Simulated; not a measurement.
# Exchange couplings of CaMn₂Bi₂

CaMn₂Bi₂ in the trigonal space group P3̄m1, a = 4.626 Å and c = 7.729 Å. The couplings belong to the antiferromagnetic state, computed with PBEsol (a plane-wave cutoff of 420 eV and 10 × 10 × 6 k-points); the moments are 4.10 μB on Mn, counted near the atoms alone. They come from small turns of the moments, whose directions were held while everything else could respond. J is defined by E = −Σ J(ij) e(i)·e(j), with unit vectors along the moments and each pair counted twice, so positive values favour parallel moments.

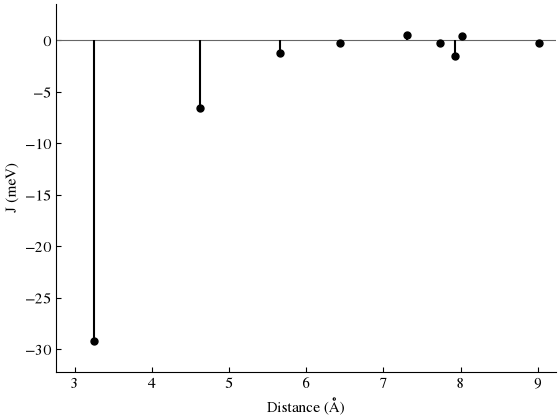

Pairs Mn–Mn at 3.26 Å (3 neighbours) have the strongest coupling: −29.2 meV, which favours antiparallel moments. The next strongest, −6.60 meV at 4.63 Å, also favours antiparallel moments. No pair farther apart than 4.63 Å has more than a tenth of the largest coupling (pairs were taken out to 11.9 Å). Not all pairs are satisfied: 32 % of the summed |J| works against the order that the crystal takes in this run. As a check, the couplings were set against total energies of other collinear orders: the costliest of the four lies 221.6 meV a magnetic atom above this state in self-consistent runs, and 190.0 meV by the couplings. The measured Néel temperature is about 150 K (arXiv:1907.09984), though the pattern of that order isn't compared here. The cell is a computed one from the Materials Project, not a measured one.

What the underlying runs cost (PBEsol, spin-polarised, CaMn2Bi2, cutoff 420 eV), all on 4 threads of Arm Neoverse V2, shared host:

| run | atoms | k-mesh | runs | wall time |
| --- | --- | --- | --- | --- |
| SCF | 5 | 10×10×6 | 1 | 19 s |
| SCF | 10 | 10×10×3 | 2 | 17 to 19 s each |
| SCF | 10 | 10×5×6 | 1 | 50 s |
| SCF, exchange couplings and bands, from a saved state | 5 | 10×10×6 | 1 | 19 min |

Each time is that of one step. Some steps read the files of earlier runs, which need not all be listed here.
